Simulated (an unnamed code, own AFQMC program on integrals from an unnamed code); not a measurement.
# CH₆N+ (singlet): quantum Monte Carlo beside coupled cluster, def2-TZVP, part 2 of 2

unnamed code, Gaussian basis, and an in-house AFQMC program on its integrals; all values are calculated; def2-TZVP, frozen cores. The steps go on from the part before.

**9. CCSDT(Q) on RHF**

The input, in.yaml:

```yaml
crystal:
  periodic: [false, false, false]
  atoms:
    - {symbol: C, position_ang: [-0.224725, 0.292409, -0.662166]}
    - {symbol: N, position_ang: [0.217604, -0.283135, 0.641172]}
    - {symbol: H, position_ang: [-0.040663, -0.443451, -1.453923]}
    - {symbol: H, position_ang: [-1.295143, 0.522197, -0.601761]}
    - {symbol: H, position_ang: [0.347413, 1.207326, -0.856672]}
    - {symbol: H, position_ang: [0.067667, 0.370736, 1.421824]}
    - {symbol: H, position_ang: [1.219473, -0.519153, 0.637969]}
    - {symbol: H, position_ang: [-0.291616, -1.146929, 0.873557]}
basis:
  gaussian: {orbitals: def2-TZVP}
total_charge: 1
magnetization: {spin_polarized: false}
correlation: {method: ccsdt_q, electrons: outside_noble_gas}
```

Started as:

```bash
dft run in.yaml --threads 1 --pin off --events-out ev --progress --plain --max-ram 24576MiB --backend cuda --devices 0, --max-vram 18GiB
```

What it wrote (excerpt; [...] marks lines left out):

```text
Functional definition: HF
  name "HF"
  cite "Fock, Z. Phys. 61, 126 (1930) doi:10.1007/BF01340294"
  parent pbe
[...]
1445 factors; integrals over basis functions are off by at most 2.4e-7 eV
[...]
mean field -2601.84592760 eV, -95.6160742450 hartree, gradient 2.3e-6 eV, S^2 0.000000; 0 other end points of the search recorded, 0 dependent functions left out
2 core orbitals not correlated: weight in the atoms' cores, before any rotation towards them, 1.000 or more for the frozen orbitals, at most 0.000 for the correlated occupied ones
reference -2601.84592760 eV, -95.6160742450 hartree; 7, 7 occupied and 89, 89 virtual orbitals, 1445 factors
second order -10.38112432 eV of doubles, -0.00000000 eV of singles
cycle   1  -10.89997807 eV  change   -5.2e-1 eV  update   6.9e-2
[...]
cycle  10  -11.54844728 eV  change   -1.4e-6 eV  update   1.6e-6
perturbative correction -0.01212431 eV, -0.0004455601 hartree
Total energy: -2613.40649920 eV, -96.0409174149 hartree
```

Run time: 16 s. Hardware: 1 × NVIDIA H100 80GB HBM3 with 1 thread of AMD EPYC 7R13 (Zen 3), shared host; peak host memory 0.82 GiB.

From the report: correlation -11.5606 eV; T1 0.007; largest double amplitude 0.02.

**10. Phaseless AFQMC, CISD trial on RHF**

It reads the integrals that the CCSD(T) run on this determinant wrote.

Started as:

```bash
afqmc ham --method phaseless --trial cisd --walkers 2400 --populations 20 --least-time 60 --time-step 0.005 --steps-per-block 50 --equilibration-blocks 28 --max-blocks 4000 --target-error 0.00022 --factor-cut 1e-05 --seed 6000 --release-times 0.24,0.5,1,1.5 --release-step 0.02 --release-every 3 --taylor-order 6
```

What it wrote:

```text
orbitals 96  electrons 7 7  factors 701 of 701
reference energy -95.61607425 Eh
CCSD correlation -0.41130281 Eh in 8 cycles, weight of the determinant in the CISD state 0.8828
energy of the start -96.027378 Eh
 block  time / (1/Eh)  mean weight  energy / Eh
     1     0.250  0.9996  -96.022535
     2     0.500  1.0000  -96.028347
     3     0.750  0.9992  -96.032901
     4     1.000  1.0001  -96.037105
     5     1.250  1.0005  -96.038567
     6     1.500  1.0006  -96.038570
     7     1.750  1.0009  -96.039174
     8     2.000  1.0000  -96.040510
     9     2.250  1.0009  -96.041517
    10     2.500  1.0003  -96.042882
    11     2.750  0.9999  -96.040514
    12     3.000  1.0000  -96.041914
    13     3.250  0.9999  -96.039711
    14     3.500  0.9994  -96.040805
    15     3.750  0.9998  -96.042065
    16     4.000  0.9999  -96.042741
    17     4.250  0.9994  -96.042840
    18     4.500  1.0002  -96.041096
    19     4.750  0.9996  -96.041048
    20     5.000  0.9998  -96.040872
    21     5.250  0.9998  -96.041951
    22     5.500  1.0002  -96.041123
    23     5.750  0.9991  -96.041081
    24     6.000  1.0001  -96.040938
    25     6.250  1.0003  -96.039735
    26     6.500  0.9996  -96.040014
    27     6.750  1.0000  -96.042413
    28     7.000  1.0000  -96.041265
    29     7.250  1.0005  -96.040205
    30     7.500  0.9999  -96.042043
    31     7.750  0.9998  -96.040666
    32     8.000  1.0008  -96.042236
    33     8.250  1.0001  -96.040440
    34     8.500  1.0000  -96.040222
    35     8.750  1.0000  -96.040247
    36     9.000  1.0000  -96.040302
    37     9.250  0.9998  -96.040188
    38     9.500  1.0000  -96.040298
    39     9.750  1.0001  -96.041022
    40    10.000  0.9995  -96.040479
    41    10.250  1.0002  -96.041953
    42    10.500  0.9998  -96.040339
    43    10.750  1.0001  -96.040606
    44    11.000  0.9996  -96.041807
    45    11.250  0.9991  -96.040771
    46    11.500  1.0001  -96.039957
    47    11.750  1.0002  -96.040030
    48    12.000  1.0012  -96.040044
    49    12.250  0.9995  -96.039496
    50    12.500  1.0001  -96.039814
    51    12.750  0.9998  -96.040981
    52    13.000  0.9999  -96.040109
    53    13.250  1.0001  -96.040027
    54    13.500  1.0000  -96.040753
    55    13.750  0.9998  -96.041612
    56    14.000  0.9999  -96.040272
    57    14.250  1.0002  -96.039591
    58    14.500  0.9999  -96.040239
    59    14.750  1.0001  -96.040801
    60    15.000  0.9995  -96.041251
    61    15.250  0.9994  -96.041554
    62    15.500  0.9999  -96.040183
    63    15.750  0.9996  -96.041177
    64    16.000  0.9999  -96.041196
    65    16.250  0.9998  -96.041525
    66    16.500  0.9996  -96.041124
    67    16.750  0.9996  -96.040890
    68    17.000  0.9995  -96.041500
    69    17.250  1.0006  -96.041138
    70    17.500  1.0004  -96.041592
    71    17.750  0.9997  -96.041019
    72    18.000  0.9995  -96.040237
    73    18.250  0.9998  -96.041897
    74    18.500  0.9996  -96.041367
    75    18.750  1.0003  -96.040346
    76    19.000  1.0003  -96.041600
    77    19.250  1.0007  -96.041508
    78    19.500  0.9999  -96.042293
error from the spread of 20 populations
released: time / (1/Eh)  energy / Eh  error  mean overlap
  0.24  -96.040835  0.000174  0.9980
  0.50  -96.040757  0.000177  0.9966
  1.00  -96.040952  0.000217  0.9939
  1.50  -96.040666  0.000322  0.9936
energy -96.040819 +/- 0.000178 Eh
```

Energy -2613.4038 ± 0.0048 eV. Caveats: constraint bias not in the error.

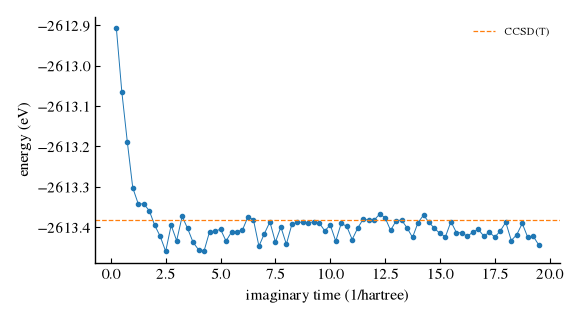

Block energies along the walk.

**11. Phaseless AFQMC, single-determinant trial on RHF**

It reads the integrals that the CCSD(T) run on this determinant wrote.

Started as:

```bash
afqmc ham --method phaseless --trial hf --walkers 2400 --populations 20 --least-time 40 --time-step 0.005 --steps-per-block 20 --equilibration-blocks 112 --max-blocks 4000 --target-error 0.0011 --factor-cut 1e-05 --seed 8035 --taylor-order 6
```

What it wrote:

```text
orbitals 96  electrons 7 7  factors 701 of 701
reference energy -95.61607425 Eh
CCSD correlation -0.41130281 Eh in 8 cycles, weight of the determinant in the CISD state 0.8828
energy of the start -95.616074 Eh
 block  time / (1/Eh)  mean weight  energy / Eh
     1     0.100  1.0028  -95.747703
     2     0.200  1.0031  -95.833158
     3     0.300  1.0034  -95.891773
     4     0.400  1.0030  -95.928932
     5     0.500  1.0021  -95.953853
     6     0.600  1.0018  -95.975973
     7     0.700  1.0011  -95.985672
     8     0.800  1.0017  -95.997090
     9     0.900  1.0009  -96.004134
    10     1.000  1.0007  -96.013500
    17     1.700  0.9998  -96.026790
    25     2.500  0.9991  -96.038134
    33     3.300  0.9999  -96.044458
    41     4.100  0.9992  -96.038949
    49     4.900  1.0003  -96.042829
    57     5.700  0.9994  -96.038971
    65     6.500  0.9994  -96.041003
    73     7.300  1.0003  -96.047990
    81     8.100  1.0008  -96.056853
    89     8.900  0.9991  -96.036569
    97     9.700  1.0000  -96.033778
   105    10.500  1.0005  -96.033744
   113    11.300  1.0003  -96.028654
   121    12.100  1.0008  -96.038761
   129    12.900  1.0005  -96.041291
   137    13.700  0.9997  -96.039102
   145    14.500  1.0001  -96.034079
   153    15.300  1.0002  -96.035324
   161    16.100  0.9995  -96.038253
   169    16.900  0.9995  -96.052467
   177    17.700  1.0006  -96.050168
   185    18.500  0.9998  -96.046521
   193    19.300  0.9996  -96.043043
   201    20.100  0.9997  -96.050886
   209    20.900  0.9997  -96.041661
   217    21.700  1.0002  -96.032660
   225    22.500  0.9995  -96.037256
   233    23.300  1.0012  -96.050535
   241    24.100  1.0000  -96.035545
   249    24.900  0.9997  -96.042752
   257    25.700  0.9998  -96.040295
   265    26.500  0.9996  -96.037236
   273    27.300  0.9998  -96.043784
   281    28.100  0.9998  -96.045649
   289    28.900  0.9995  -96.045287
   297    29.700  0.9997  -96.035415
   305    30.500  0.9998  -96.042317
   313    31.300  1.0004  -96.031387
   321    32.100  0.9996  -96.035923
   329    32.900  1.0004  -96.046834
   337    33.700  1.0002  -96.047363
error from the spread of 20 populations
energy -96.041843 +/- 0.001039 Eh
```

Energy -2613.4317 ± 0.0283 eV. Caveats: constraint bias not in the error.

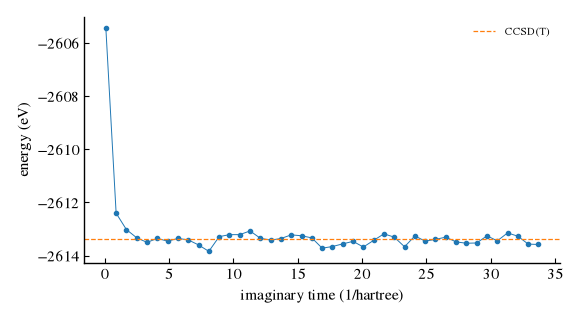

Block energies along the walk.

**12. Free-projection AFQMC, CISD trial on RHF**

It reads the integrals that the CCSD(T) run on this determinant wrote.

Started as:

```bash
afqmc ham --method free --trial cisd --walkers 2400 --time-step 0.03 --max-blocks 4000 --target-error 0.00044 --factor-cut 1e-05 --seed 4099 --times 0,0.21,0.42,0.81,1.2,1.8,2.4,3 --taylor-order 8
```

What it wrote:

```text
orbitals 96  electrons 7 7  factors 701 of 701
reference energy -95.61607425 Eh
CCSD correlation -0.41130281 Eh in 8 cycles, weight of the determinant in the CISD state 0.8828
repeat  energy at the last time / Eh  error
    10  -96.041243  0.000462
    20  -96.041387  0.000460
time / (1/Eh)  energy / Eh  error  mean overlap
  0.00  -96.027263  0.000168  1.1325
  0.21  -96.036115  0.000124  1.1277
  0.42  -96.038818  0.000156  1.1250
  0.81  -96.040561  0.000164  1.1165
  1.20  -96.040699  0.000195  1.1145
  1.80  -96.040999  0.000319  1.1193
  2.40  -96.041168  0.000297  1.1121
  3.00  -96.041543  0.000436  1.0961
energy -96.041543 +/- 0.000436 Eh
```

Energy -2613.4235 ± 0.0119 eV. Caveats: remainder of the start not in the error.

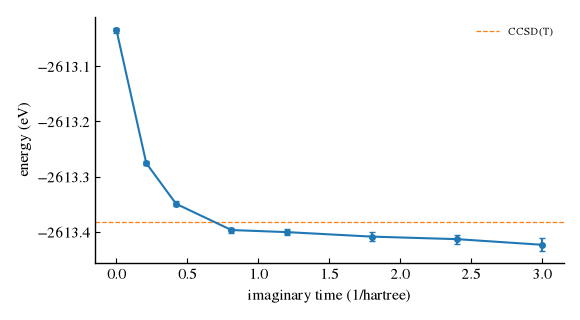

Energy against projection time, with error bars.

**13. UHF**

in.yaml, as its differences from that of step 9:

```diff
@@ -14,3 +14,4 @@
 total_charge: 1
-magnetization: {spin_polarized: false}
-correlation: {method: ccsdt_q, electrons: outside_noble_gas}
+magnetization: {spin_polarized: true, initial_magnetization: 0}
+hamiltonian: {xc: hf}
+output: {orbitals: {seedname: orbitals}}
```

Started as:

```bash
dft run in.yaml --threads 1 --pin off --events-out ev --progress --plain --max-ram 24576MiB --backend cuda --devices 0, --max-vram 18GiB
```

What it wrote:

```text
Functional definition: HF
  name "HF"
  cite "Fock, Z. Phys. 61, 126 (1930) doi:10.1007/BF01340294"
  parent pbe
  exchange = exact_x
  correlation = 0
679 factors; their error is unknown
mean field evaluation 1: about -2597.8453 eV, gradient 3.1e1 eV
mean field evaluation 2: about -2600.9906 eV, gradient 1.5e1 eV
mean field evaluation 4: about -2601.8189 eV, gradient 5.5e-1 eV
mean field evaluation 8: about -2601.8458 eV, gradient 2.4e-1 eV
mean field -2601.84591420 eV, -95.6160737522 hartree, gradient 1.1e-5 eV, S^2 0.000000; 0 other end points of the search recorded, 0 dependent functions left out
reference -2601.84591420 eV, -95.6160737522 hartree; 9, 9 occupied and 89, 89 virtual orbitals, 679 factors
Total energy: -2601.84591420 eV, -95.6160737522 hartree
```

Run time: 4.3 s. Hardware: 1 × NVIDIA H100 80GB HBM3 with 1 thread of AMD EPYC 7R13 (Zen 3), shared host; peak host memory 1.6 GiB.

From the report: ⟨S²⟩ of the determinant 0.000 (pure singlet: 0.00).

**14. AFQMC on the ladder**

On the RHF determinant, counted from CCSDT(Q) (a yardstick, not exact):

```tsv
level	energy (eV)	from CCSDT(Q) (meV)	statistical error (meV)
HF	-2601.8459	+11560.6	
MP2	-2612.2270	+1179.5	
CCSD	-2613.0380	+368.5	
CCSD(T)	-2613.3816	+24.9	
CCSDT(Q)	-2613.4065	0.0	
Phaseless AFQMC, CISD trial, step 0.005, 2400 walkers	-2613.4038	+2.7	4.8
Phaseless AFQMC, single-determinant trial, step 0.005, 2400 walkers	-2613.4317	-25.2	28.3
Free-projection AFQMC, CISD trial, step 0.03, 2400 walkers	-2613.4235	-17.0	11.9
```

The functionals' totals stand on their own zeros and serve differences with other points: PBE -2615.520 eV; r2SCAN -2617.429 eV; PBE0 -2615.946 eV; B3LYP -2619.269 eV; wB97M-V -2617.421 eV; B2PLYP -2616.594 eV.

**15. Summary of results**

This closing draws on all 2 parts.

```
                                                      quantity             value
                                  CCSD(T) on RHF from CCSDT(Q)         +24.9 meV
              Phaseless AFQMC, CISD trial on RHF from CCSDT(Q)    +2.7 ± 4.8 meV
Phaseless AFQMC, single-determinant trial on RHF from CCSDT(Q)  -25.2 ± 28.3 meV
        Free-projection AFQMC, CISD trial on RHF from CCSDT(Q)  -17.0 ± 11.9 meV
```

**Reading.** On RHF the phaseless walk with the CISD trial lies +2.7 meV from CCSDT(Q), within three error bars. Free projection has no constraint; at the last time it gives -17.0 ± 11.9 meV. Error bars are statistical and leave out the constraint, the time step and what remains of the start.
